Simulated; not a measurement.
This input was run:

```
crystal:
  lattice:
    - [0.0, 3.4302830037, 3.4302830037]
    - [3.4302830037, 0.0, 3.4302830037]
    - [3.4302830037, 3.4302830037, 0.0]
  atoms:
    - { symbol: Lu, position: [0.0, 0.0, 0.0] }
    - { symbol: Cl, position: [0.25, 0.25, 0.25] }
    - { symbol: Cl, position: [0.75, 0.75, 0.75] }
    - { symbol: Cl, position: [0.5, 0.5, 0.5] }
basis:
  ecutwfc: 420
kpoints:
  mp_grid: { grid: [8, 8, 8] }
  band_path:
    path:
      - [[0.0, 0.0, 0.0], [0.5, 0.0, 0.5], [0.625, 0.25, 0.625]]
      - [[0.375, 0.375, 0.75], [0.0, 0.0, 0.0], [0.5, 0.5, 0.5], [0.5, 0.25, 0.75], [0.5, 0.0, 0.5]]
    npoints: 14
hamiltonian:
  xc: pbe
scf:
  occupations: { method: gaussian, width: 0.02 }
  n_extra_bands: 10
output:
  forces: true
  stress: true
  eigenvalues: true
  populations: true
  dos: { projected: true, de: 0.02, nscf_kmesh: { grid: [12, 12, 12] } }
  bader: true
  write_density: true
  write_potential: true
  elf: true
  volumetric_format: npy
```

Command:
```bash
dft run input.yaml --threads 1 --pin off --max-ram 2048MiB --backend cpu --events-out ev --progress --plain --runs-dir out
```

What does the calculation give for the electronic structure? The path is Γ–X–U|K–Γ–L–W–X.

The material is gapped. The gap along this path is 2.42 eV and indirect, from the valence-band top at X to the conduction-band bottom at Γ; the smallest direct gap is 2.70 eV, at X. Two bands meet at the valence-band top at X: it is doubly degenerate (spin aside). The top valence band spans 0.8 eV and the lowest conduction band 1.6 eV. The direct gaps are 2.70 eV at X, 4.17 eV at L and 3.24 eV at Γ.

The structure is an invented one, so it need not be a known or stable phase. Spin-orbit coupling is left out, which matters for Lu.

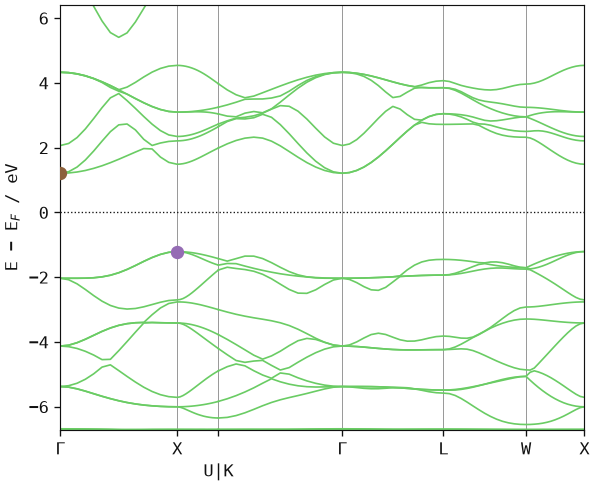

Band structure. Energies are counted from the Fermi level.

Time and hardware: the PBE single point behind this (4 atoms in its input) took 33 s of wall time on one thread of Arm Neoverse V1, with a peak memory of 0.41 GiB. The host was shared with other jobs. The program was a development build.
